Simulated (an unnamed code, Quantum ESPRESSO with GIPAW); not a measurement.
# Shieldings and field gradients in SrZrO3, part 2 of 2

Aim: the magnetic shielding tensor of every site in SrZrO3 and the field gradients at its nuclei.

Quantum ESPRESSO with GIPAW; PBEsol.

So far. Step 3 (Shieldings): An axis of order three or more runs through Zr and O(2), so two principal values coincide and the skew is ±1. In this run the largest span is that of O(1) (site symmetry m2m), with principal values -269.7, -240.0 and 46.3 ppm.

## (4) Electric field gradients

Level of this step: DFT, PBEsol, plane-wave PAW, default files, scalar-relativistic, field gradients (unnamed code).

17O, 91Zr and 87Sr have a quadrupole moment, which couples to the field gradient and broadens the lines. The gradient is a property of the ground-state density and needs no response; it is taken from a second code that counts the whole PAW charge. C_Q = eQV_zz/h, with Q = -0.02558 barn for 17O, -0.176 barn for 91Zr, 0.305 barn for 87Sr.

This step: DFT, PBEsol, plane-wave PAW, default files (PAW set soft_2), scalar-relativistic, field gradients (unnamed code), on the same atoms.

File input.yaml:

```yaml
crystal:
  lattice:
    - [5.78296588, 0.0, 0.0]
    - [0.0, 5.78296588, 0.0]
    - [0.0, 0.0, 4.18518549]
  atoms:
    - { symbol: Zr, position: [0.0, 0.0, 0.5] }
    - { symbol: Zr, position: [0.5, 0.5, 0.5] }
    - { symbol: Sr, position: [0.5, 0.0, 0.0] }
    - { symbol: Sr, position: [0.0, 0.5, 0.0] }
    - { symbol: O, position: [0.6942880286, 0.1942880286, 0.5] }
    - { symbol: O, position: [0.3057119714, 0.8057119714, 0.5] }
    - { symbol: O, position: [0.1942880286, 0.3057119714, 0.5] }
    - { symbol: O, position: [0.8057119714, 0.6942880286, 0.5] }
    - { symbol: O, position: [0.0, 0.0, 0.0] }
    - { symbol: O, position: [0.5, 0.5, 0.0] }
kpoints:
  mp_grid: { grid: [4, 4, 6] }
scf:
  occupations: { method: fixed }
hamiltonian:
  xc: pbesol
output:
  forces: false
  stress: false
  efg: { quadrupole_moments_barn: { Zr: -0.176, Sr: 0.305, O: -0.02558 } }
  write_density: true
  write_potential: true
  elf: true
  volumetric_format: npy
```

On the command line:

```sh
> dft run input.yaml --threads 4 --pin off --max-ram 8192MiB --backend cpu --events-out ev --progress --plain --runs-dir out
```

Log:

```text
[... set-up, SCF cycles and energies left out ...]
--- PAW observables at the nuclei: V_zz in 10²¹ V/m², potentials from the cell's mean, atoms counted from 1 ---
  atom   1  Zr V_zz =    +0.138241   η = 0.0000   by run symmetry: allowed   C_q = -0.5883 MHz
  atom   2  Zr V_zz =    +0.138241   η = 0.0000   by run symmetry: allowed   C_q = -0.5883 MHz
  atom   3  Sr V_zz =    +8.229848   η = 0.5430   by run symmetry: allowed   C_q = +60.6940 MHz
  atom   4  Sr V_zz =    +8.229848   η = 0.5430   by run symmetry: allowed   C_q = +60.6940 MHz
  atom   5  O  V_zz =    -1.097223   η = 0.9133   by run symmetry: allowed   C_q = +0.6787 MHz
  atom   6  O  V_zz =    -1.097223   η = 0.9133   by run symmetry: allowed   C_q = +0.6787 MHz
  atom   7  O  V_zz =    -1.097223   η = 0.9133   by run symmetry: allowed   C_q = +0.6787 MHz
  atom   8  O  V_zz =    -1.097223   η = 0.9133   by run symmetry: allowed   C_q = +0.6787 MHz
  atom   9  O  V_zz =    -1.987815   η = 0.0000   by run symmetry: allowed   C_q = +1.2295 MHz
  atom  10  O  V_zz =    -1.987815   η = 0.0000   by run symmetry: allowed   C_q = +1.2295 MHz
--- Band table (eV; the first three rows and the last of 24) ---
  k-point 0: bands = ["-37.8828", "-37.8742", "-23.6938", "-23.6723", "-16.3385", "-16.3385", "-16.1127", "-16.0963", "-16.0731", "-16.0731", "-7.4684", "-7.2464", "-7.1023", "-7.0439", "-6.6587", "-6.6587", "-5.8168", "-5.8168", "-5.6826", "-5.6312", "-5.0512", "-5.0512", "4.9765", "5.2450", "5.5168", "6.5098", "6.5098", "7.1977", "7.1977", "7.2721", "7.5996", "7.5996", "8.1179", "8.1215", "8.1800", "8.1800", "8.3132", "8.6488", "8.7562", "8.7562", "12.1570", "12.1570", "12.7089", "13.6553", "13.9974", "14.5483", "14.5483", "14.8806", "15.4840", "15.8736"]
  k-point 1: bands = ["-37.8819", "-37.8735", "-23.6915", "-23.6699", "-16.3358", "-16.3358", "-16.1788", "-16.1634", "-16.0712", "-16.0712", "-7.5369", "-7.1518", "-6.9888", "-6.9600", "-6.5719", "-6.5719", "-5.8160", "-5.8160", "-5.5411", "-5.4728", "-5.1786", "-5.1786", "5.1426", "5.2521", "5.5312", "6.2098", "6.2098", "6.8657", "7.2074", "7.2074", "7.2997", "7.8506", "7.8506", "7.9035", "7.9172", "8.0377", "8.0377", "8.4379", "8.7148", "8.7148", "12.7435", "12.7435", "12.7766", "14.0965", "14.2602", "14.7873", "14.7873", "14.9560", "15.7401", "15.8318"]
  k-point 2: bands = ["-37.8803", "-37.8718", "-23.6868", "-23.6650", "-16.3303", "-16.3303", "-16.3049", "-16.2915", "-16.0673", "-16.0673", "-7.7793", "-7.3370", "-6.4549", "-6.4417", "-6.3264", "-6.3264", "-5.8208", "-5.8208", "-5.4973", "-5.4973", "-5.3909", "-5.1352", "5.2667", "5.4987", "5.5269", "5.7828", "5.8773", "5.8773", "5.9241", "7.0639", "7.0639", "7.1103", "7.5073", "7.5073", "7.5516", "8.5947", "8.5947", "8.6182", "8.6921", "8.6921", "12.9279", "13.9239", "13.9239", "14.6559", "14.8004", "15.0692", "15.2676", "15.2676", "15.5663", "16.2801"]
  k-point 23: bands = ["-37.8752", "-37.8752", "-23.6725", "-23.6725", "-16.3651", "-16.3651", "-16.3430", "-16.3430", "-16.0572", "-16.0572", "-7.1078", "-7.1078", "-6.8912", "-6.8912", "-6.6589", "-6.6589", "-5.6988", "-5.6988", "-5.2999", "-5.2999", "-4.8168", "-4.8168", "4.9666", "4.9666", "5.1458", "5.1458", "5.2193", "5.2193", "6.5793", "6.5793", "7.0611", "7.0611", "7.6643", "7.6643", "7.7850", "7.7850", "8.2364", "8.2364", "8.7396", "8.7396", "14.3325", "14.3325", "14.7057", "14.7057", "15.4195", "15.4195", "16.0313", "16.0313", "16.6055", "16.6055"]

[the lines on potentials at the nuclei are left out]
```

Elapsed: 2.5 s, on 4 threads of Intel Xeon Platinum 8488C (Sapphire Rapids), shared host; peak memory 0.7 GiB; 8.4 s of CPU time.

gipaw.x (job efg) gives them too; on PAW files it lacks the augmentation charge of neighbouring atoms. V_zz in 10²¹ V/m²:

```csv
site,unnamed code,gipaw.x,"η_Q, first","η_Q, second"
Zr,0.138,0.114,0.00,0.00
Sr,8.230,7.996,0.54,0.54
O(1),-1.097,-1.890,0.91,0.49
O(2),-1.988,-2.878,0.00,0.00
```

Among gradients over 0.05 the ratio is farthest from one on O(1), by 72 %; the first column is used below.

Among nuclei of half-integer spin the second-order effect is largest for 87Sr on Sr (spin 9/2, C_Q 60.69 MHz): at 9.4 T it moves the centre of gravity of the MAS line by -18560 ppm from δ_iso, and by a quarter of that at twice the field, by δ_Q = −(3/40)(C_Q/ν0)²(1 + η²/3)[I(I+1) − 3/4]/[I²(2I−1)²] × 10⁶ ppm with ν0 = 17.4 MHz. A line so broad is out of reach of MAS and is recorded static.

## (5) NMR parameters by site

Covalently bonded atoms count as neighbours within 1.18 times the sum of their radii. Otherwise a cation's neighbours lie within 1.2 times its shortest bond (1.3 for large cations, each anion's radius taken off where they differ), and an anion's are the cations that count it.

```csv
site,atom no.,atoms in cell,surroundings,bonds (Å),σ_iso (ppm),C_Q (MHz),η_Q
Zr,1,2,ZrO6,2.094,1467,-0.59,0.00
Sr,3,2,SrO12,2.63 to 3.26,2912,60.7,0.54
O(1),5,4,bound to Zr2Sr4,2.09 to 3.26,-154.5,0.68,0.91
O(2),9,2,bound to Zr2Sr4,2.09 to 2.89,-139.0,1.23,0.00
```

The 2 O sites spread over 15.4 ppm in shielding, from O(1) (least shielded) to O(2).

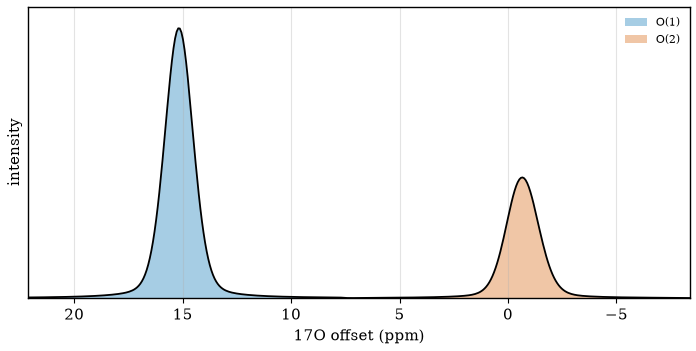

Simulated spectrum: 17O fast MAS, 20 T (115.5 MHz), central transition to second order, lines broadened by 1.5 ppm; the axis counts ppm from the isotropic position of O(2), as −Δσ; rigid lattice, with dipolar and J couplings and satellite transitions left out. Most prominent maxima (ppm: height): 15.2: 1.00, -0.7: 0.45.

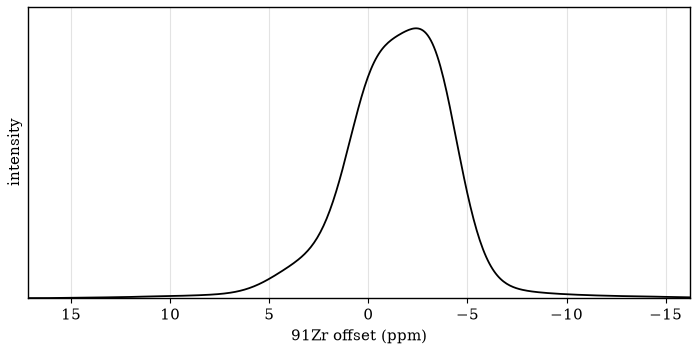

Simulated spectrum: 91Zr static powder, 9.4 T (37.4 MHz), central transition to second order, lines broadened by 3 ppm; the axis counts ppm from the isotropic position of Zr, as −Δσ; rigid lattice, with dipolar and J couplings and satellite transitions left out. Most prominent maxima (ppm: height): -2.4: 1.00.

## (6) Summary of results

```json
{"17O shielding without shape term": "-154.5, -139.0 ppm", "17O size of C_Q": "0.68, 1.23 MHz", "91Zr shielding without shape term": "1467 ppm", "91Zr size of C_Q": "0.59 MHz", "87Sr shielding without shape term": "2912 ppm", "87Sr size of C_Q": "60.69 MHz"}
```

17O has 2 sites, in the ratio 2:1: O(1) (bound to Zr2Sr4) at a shielding of -154.5 and O(2) (bound to Zr2Sr4) at a shielding of -139.0 ppm, shape term left out. A shift needs a reference, δ = σ_ref − σ, fixed on measured compounds; for 17O of this kind at this level too few were at hand, or they scattered too widely about a line, so none is given. No sound run at another cutoff or mesh is at hand, so convergence rests on the f-sum rule and on experience with these files. The scalar-relativistic files are used with non-relativistic response operators, which weighs most on the heavy atoms' own shieldings. In PBE checks against another PAW code, field gradients made this way came out 2 to 6 % larger on O (three silicas and corundum) and 10 % smaller on Al (corundum alone). This build of gipaw.x prints that it is not audited and that its numbers are no references by themselves. It also reports spline_ps as false although the input sets it; why was not traced. Without spin-orbit coupling, gradients at and beside the heavy atoms are unsure.

[Banner, clock, file and message-heading lines were taken out of the pw.x and gipaw.x logs.]

[Logs are printed without paths, hosts, clocks, repeated set-up lines and the standing remarks that a program may print on its own settings, such as how far it seeks lower states.]

[Hosts, paths, dates, database ids (printed as entryN), source tags and the programs' standing remarks are cut or masked in the printed files.]

[Where no reference line passes its bar on scatter, no shift is given, so a measured shift of this compound may stand uncompared.]

[This study's Quantum ESPRESSO runs used a patched development version (8.0dev).]
